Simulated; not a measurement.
Field-gradient calculation, with input and output: MoSi$_{2}$

MoSi$_{2}$ (3 atoms in the cell), computed with DFT, PBEsol, PAW with the program's default frozen-core files, scalar-relativistic, no spin polarisation.

The structure derives from an entry of the Crystallography Open Database. It belongs to a series of runs on one base structure; here: equal xy, yz and zx shear strains of +1 %, PAW files. Figures and captions count atoms from 1; the log counts them from 0 in places.

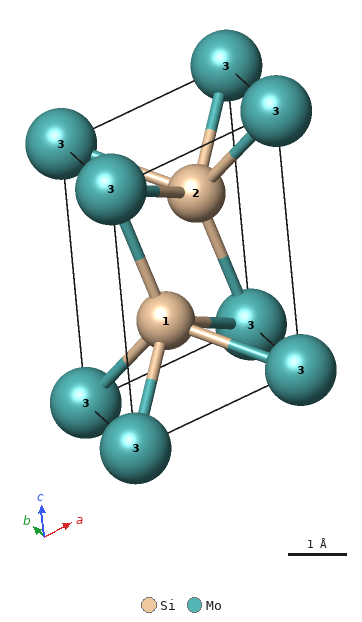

The structure (ball-and-stick view of the reduced cell, seen slightly off an axis; atoms are numbered from 1 in the order of the input). An atom can appear more than once, as a periodic image.

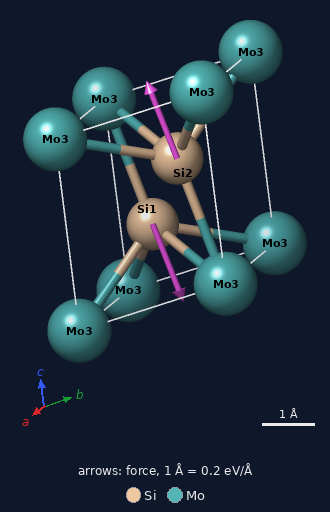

Forces on the atoms as pink arrows (ball-and-stick view of the reduced cell, seen slightly off an axis; atoms are numbered from 1 in the order of the input). The largest act on Si1, Si2 (0.33 eV/Å). The geometry is not a stationary point of this energy.

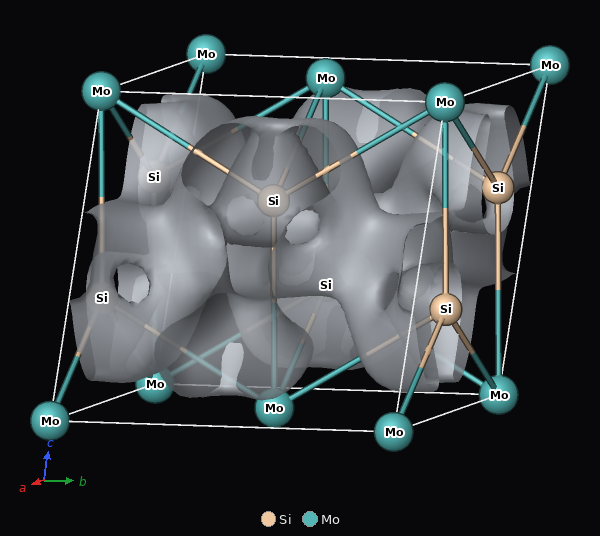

Isosurface of the electron localisation function at 0.55 (grey), seen slightly off an axis. Core shells and regions of very low density are left out. Sticks mark near contacts. The outline is the cell set on symmetry axes. Values along the shortest contacts: Si–Mo (2.61 Å): the ELF is about 0.40 at the midpoint. In a PAW calculation such maps are meaningful between the atoms, not at the nuclei.

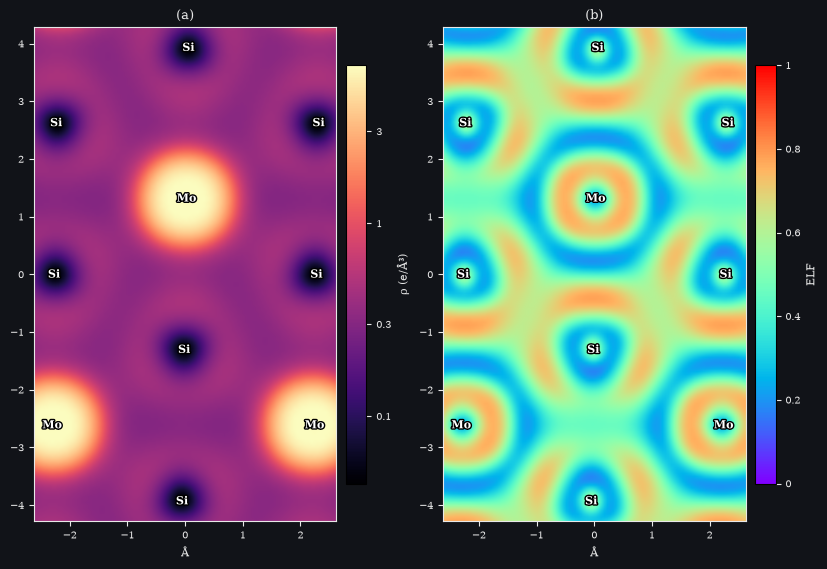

(a) valence charge density (pseudo); (b) electron localisation function on the (010) plane of the conventional cell. Atoms in the plane: Si and Mo. Si–Mo (2.61 Å): the density is about 0.41 e/Å³ at the midpoint; the ELF is about 0.40 at the midpoint. Away from the nuclei the density in this plane falls to 0.3 e/Å³ at its lowest. The strong features right at Mo lie inside the PAW spheres (semicore, d or f shells) and say nothing about bonding.

The input and output of the run follow.

The input:
```yaml
crystal:
  lattice:
    - [-1.5723475, 1.6116525, 3.9305]
    - [1.6116525, -1.5723475, 3.9305]
    - [1.5883475, 1.5883475, -3.9145]
  atoms:
    - { symbol: Si, position: [0.333, 0.333, 0.0] }
    - { symbol: Si, position: [0.667, 0.667, 0.0] }
    - { symbol: Mo, position: [0.0, 0.0, 0.0] }
kpoints:
  mp_grid: { grid: [16, 16, 16] }
scf:
  occupations: { method: fermi_dirac, width: 0.08 }
hamiltonian:
  xc: pbesol
  pseudopotentials: { kind: paw }
output:
  forces: true
  stress: true
  eigenvalues: true
  efg: { contact_densities: true }
  write_density: true
  write_potential: true
  elf: true
  volumetric_format: npy
```

Launched with:
```bash
dft run input.yaml --threads 1 --pin off --max-ram 4096MiB --backend cpu --events-out ev --progress --plain --runs-dir out
```

Output:
```
Mo: output.efg is read without spin–orbit coupling, which moves field gradients at and beside such atoms by some per cent and up to a factor of two; PAW files take it under magnetization.noncollinear and magnetization.spin_orbit
Engine: dft, aarch64-unknown-linux-gnu
Pseudopotentials: kind: paw
Pseudopotential: Si, paw, valence charge 4, recommended cutoff 420 eV (normal), Si.paw
Pseudopotential: Mo, paw, valence charge 14, recommended cutoff 420 eV (normal), Mo.paw
Functional definition: PBEsol
  exchange = pbesol_x
  correlation = pbesol_c
Crystal: 3 atoms, lattice volume = 40.245 Å³
Basis set: ecut = 420 eV, 775 PW (Γ), exchange–correlation on 64×64×64 points (8 copies of the dense FFT grid, shifted against one another)
Bands: 15, of which v1, the nominal top of the filled ones, is band 11 counted from 1 (10 counted from 0)
Symmetry: 4 space group operations
Space group: C2/m (ITA 12), of the structure as read, at distance tolerance 3.4e-5 Å
k-points: 1098 of 4096
Non-local potential: Si, projectors of the file, l = 0: 2, l = 1: 2, l = 2: 2
Non-local potential: Mo, projectors of the file, l = 0: 3, l = 1: 2, l = 2: 2, l = 3: 1
PAW form: soft (Blöchl's): semilocal exchange-correlation on the pseudo side does not see the compensation charge
PAW frozen core: Si, regenerated for the run's functional, and the local potential with it (the file was generated under x = pbe(κ = 0.804, μ = 0.2195149727645171), c = pbe(β = 0.06672455060314922))
PAW frozen core: Mo, regenerated for the run's functional, and the local potential with it (the file was generated under x = pbe(κ = 0.804, μ = 0.2195149727645171), c = pbe(β = 0.06672455060314922))
PAW one-centre angular grid: Si, 110 points (default); XC on 64 Gauss nodes
PAW one-centre angular grid: Mo, 590 points (default); XC on 64 Gauss nodes
Initial density: superposition of atomic densities (neutral atoms: chi_scale 0, normalization atom), corrected by the library's trained network
Initial wavefunctions: pseudopotential atomic-orbital guess
Functional: x = pbesol(κ = 0.804, μ = 0.12345679012345678), c = pbesol(β = 0.046)
SCF iter   1: F=—  HF=-6142.254731 eV  |F-HF|=—  |Δ(HF+E_count)|=         —  Δρ=5.53e-3  dr2=8.96e-3  ethr=1.77e-3  ⟨swp⟩=5.1  Hψ=93980  notcnv=0
preconditioner: auto → Kerker (q_TF=auto, 2.467 Å⁻¹)  [metal: Δε(μ)=0.007 eV  Ē_g=7.723 eV  σ=0.080 eV  W_gap=0.02  n_scr=10 (ndim 8)  ℏωp=21.9 eV  f_vac=0.000  D(μ)=0.28/eV (n_scr^D=0)]
SCF iter   2: F=—  HF=-6142.253023 eV  |F-HF|=—  |Δ(HF+E_count)|=   1.71e-3  Δρ=2.77e-3  dr2=2.11e-3  ethr=4.07e-5  ⟨swp⟩=1.2  Hψ=25909  notcnv=0
SCF iter   3: F=—  HF=-6142.252520 eV  |F-HF|=—  |Δ(HF+E_count)|=   5.02e-4  Δρ=6.56e-4  dr2=2.03e-4  ethr=9.60e-6  ⟨swp⟩=2.1  Hψ=27617  notcnv=0
SCF iter   4: F=—  HF=-6142.252470 eV  |F-HF|=—  |Δ(HF+E_count)|=   5.03e-5  Δρ=1.36e-4  dr2=6.82e-6  ethr=9.22e-7  ⟨swp⟩=2.6  Hψ=24674  notcnv=0
SCF iter   5: F=—  HF=-6142.252466 eV  |F-HF|=—  |Δ(HF+E_count)|=   3.89e-6  Δρ=2.27e-5  dr2=1.97e-7  ethr=3.10e-8  ⟨swp⟩=2.0  Hψ=22989  notcnv=0
SCF iter   6: F=-6142.252466 eV  HF=-6142.252466 eV  |F-HF|=1.45e-9  |Δ(HF+E_count)|=   2.92e-8  Δρ=3.29e-6  dr2=3.35e-9  ethr=4.55e-10  ⟨swp⟩=8.2  Hψ=104497  notcnv=0
SCF 1 converged in 6 iterations: F = -6142.252466 eV  dr2 = 3.35e-9
  greatest PAW one-centre occupation: 0.999 electrons in one spin orbital (limit 2), on the Mo atom at site 2 (counted from 0), in its partial waves of l = 0
SCF converged after 6 iterations
Free energy (F): -6142.252466 eV
Harris-Foulkes:  -6142.252466 eV  (|F-HF|=1.45e-9)
Internal energy: -6142.246200 eV  (E = F + TS)
E sigma→0 (E₀):  -6142.249333 eV
Entropy (-TS):   -0.006266 eV (-2.089 meV/atom)
Fermi energy:    15.880284 eV
--- Per-component energies (eV) ---
  E_band       = -48.130309
  E_kinetic    = 531.078374
  E_local      = -1149.751085  (includes V_loc(G=0)·N_el)
  E_nonlocal   = 194.680969
  E_hartree    = 427.269038
  E_xc         = -296.593692
  E_vxc        = -328.541465  (∫ρ·V_xc dr)
  E_paw        = -4141.660113  (= ΣΔE_a)
  E_vpaw       = -150.133646  (= ΣTr[D̂ρ^β])
  E_aug_tail   = 0.000039  (compensation charges beyond the density's cutoff)
  E_ewald      = -1707.542152
  E_core_change = 0.272421  (= ΣΔE_core)
  E_smearing   = -0.006266  (= −TS)
  E_closure    = 0.000000  (closes the sum)
  Σ components = -6142.252466   (vs F -6142.252466, Δ=0.00e0)
--- Forces (eV/Å), atoms counted from 1 ---
  atom   1  Si     0.00623555     0.00623555     0.32525011
  atom   2  Si    -0.00623555    -0.00623555    -0.32525011
  atom   3  Mo     0.00000000     0.00000000     0.00000000
  max |Σ_I F_I| component: 5.55e-17 eV/Å
--- Stress (GPa, compression-positive) ---
       -2.230958      -1.876420      -1.966745
       -1.876420      -2.230958      -1.966745
       -1.966746      -1.966746      -3.493522
  P = ⅓ Tr σ = -2.6518 GPa (-26.518 kbar)
--- PAW observables at the nuclei: V_zz in 10²¹ V/m², potentials from the cell's mean, atoms counted from 1 ---
  atom   1  Si V_zz =    -1.193800   η = 0.3769   by run symmetry: allowed
            electrostatic potential = -1368.092722 V   contact ρ = 12761.339025 e/Å³
  atom   2  Si V_zz =    -1.193800   η = 0.3769   by run symmetry: allowed
            electrostatic potential = -1368.092722 V   contact ρ = 12761.339025 e/Å³
  atom   3  Mo V_zz =    -5.987597   η = 0.2459   by run symmetry: allowed
            electrostatic potential = -6357.864535 V   contact ρ = 594298.458992 e/Å³
--- Band table (eV; the first three rows and the last of 1098) ---
  k-point 0: bands = ["-44.7511", "-18.9440", "-18.8413", "-18.8382", "2.4376", "9.5425", "12.4362", "12.8255", "13.1779", "13.3046", "16.3059", "18.9503", "18.9686", "19.5341", "19.5575"]
  k-point 1: bands = ["-44.7497", "-18.9421", "-18.8495", "-18.8480", "2.5572", "9.6496", "12.0187", "12.8095", "12.9287", "13.7581", "15.8410", "18.5922", "19.2025", "19.3604", "19.6081"]
  k-point 2: bands = ["-44.7457", "-18.9366", "-18.8752", "-18.8730", "2.9096", "9.9420", "11.4539", "12.1535", "13.0006", "14.3279", "14.7990", "18.1483", "19.3125", "19.4955", "19.7135"]
  k-point 1097: bands = ["-44.7505", "-18.9684", "-18.8430", "-18.8398", "4.2668", "5.8906", "12.3572", "13.5880", "15.2492", "15.3298", "15.3497", "15.4219", "16.4409", "20.5105", "21.0448"]
```

File rho_z.tsv:
```
# z_ang	rho[e/angstrom^3]
# format = dft-planar-average/11
# lattice	-1.572347500	1.611652500	3.930500000
# lattice	1.611652500	-1.572347500	3.930500000
# lattice	1.588347500	1.588347500	-3.914500000
# sites	3
# site	14	0.013088565	0.013088565	2.617713000
# site	14	0.026216435	0.026216435	5.243287000
# site	42	0.000000000	0.000000000	0.000000000
0.000000	8.614612e-1
0.141038	8.553043e-1
0.282075	8.367522e-1
0.423113	8.057400e-1
0.564150	7.627063e-1
0.705188	7.091690e-1
0.846226	6.480085e-1
0.987263	5.831879e-1
1.128301	5.190348e-1
1.269338	4.594885e-1
1.410376	4.075819e-1
1.551414	3.651436e-1
1.692451	3.326693e-1
1.833489	3.094799e-1
1.974527	2.942476e-1
2.115564	2.856671e-1
2.256602	2.828982e-1
2.397639	2.856671e-1
2.538677	2.942476e-1
2.679715	3.094799e-1
2.820752	3.326693e-1
2.961790	3.651436e-1
3.102827	4.075819e-1
3.243865	4.594885e-1
3.384903	5.190348e-1
3.525940	5.831879e-1
3.666978	6.480085e-1
3.808015	7.091690e-1
3.949053	7.627063e-1
4.090091	8.057400e-1
4.231128	8.367522e-1
4.372166	8.553043e-1
```

File v_z.tsv:
```
# z_ang	v_es[eV]	v_tot[eV]
# format = dft-planar-average/11
# xc	pbesol
# density_cutoff_ev	1680
# datasets	Si=:simpson_from_first_knot:soft:shift=-540422	Mo=:simpson_from_first_knot:soft:shift=-753884
# lattice	-1.572347500	1.611652500	3.930500000
# lattice	1.611652500	-1.572347500	3.930500000
# lattice	1.588347500	1.588347500	-3.914500000
# sites	3
# site	14	0.013088565	0.013088565	2.617713000
# site	14	0.026216435	0.026216435	5.243287000
# site	42	0.000000000	0.000000000	0.000000000
0.000000	-6.317731e0	-2.080793e1
0.141038	-6.103503e0	-2.055193e1
0.282075	-5.468226e0	-1.979311e1
0.423113	-4.434384e0	-1.855741e1
0.564150	-3.039429e0	-1.688533e1
0.705188	-1.334983e0	-1.483413e1
0.846226	6.145338e-1	-1.248483e1
0.987263	2.731550e0	-9.947337e0
1.128301	4.922682e0	-7.354632e0
1.269338	7.076356e0	-4.846431e0
1.410376	9.069201e0	-2.550860e0
1.551414	1.078776e1	-5.708062e-1
1.692451	1.216173e1	1.029252e0
1.833489	1.318420e1	2.233704e0
1.974527	1.389145e1	3.066140e0
2.115564	1.431071e1	3.552823e0
2.256602	1.444899e1	3.711350e0
2.397639	1.431071e1	3.552823e0
2.538677	1.389145e1	3.066140e0
2.679715	1.318420e1	2.233704e0
2.820752	1.216173e1	1.029252e0
2.961790	1.078776e1	-5.708062e-1
3.102827	9.069201e0	-2.550860e0
3.243865	7.076356e0	-4.846431e0
3.384903	4.922682e0	-7.354632e0
3.525940	2.731550e0	-9.947337e0
3.666978	6.145338e-1	-1.248483e1
3.808015	-1.334983e0	-1.483413e1
3.949053	-3.039429e0	-1.688533e1
4.090091	-4.434384e0	-1.855741e1
4.231128	-5.468226e0	-1.979311e1
4.372166	-6.103503e0	-2.055193e1
```

Key numbers:

- outcome: converged
- space group (tolerance 0.01 Å): C2/m (12)
- electrons treated: 22
- free energy: −6142.2525 eV
- Fermi energy: 15.880 eV
- pressure: −2.65 GPa
- field gradient V_zz (10²¹ V/m²): Si −1.19, Si −1.19, Mo −5.99
- largest force (length of the vector): 0.325 eV/Å
- hardware: 1 thread of Arm Neoverse V1, 112 GiB of memory available, shared host
- wall time: 59 s
- peak memory: 0.81 GiB

Notes:

Warnings of the run: the field gradients leave out spin–orbit coupling.
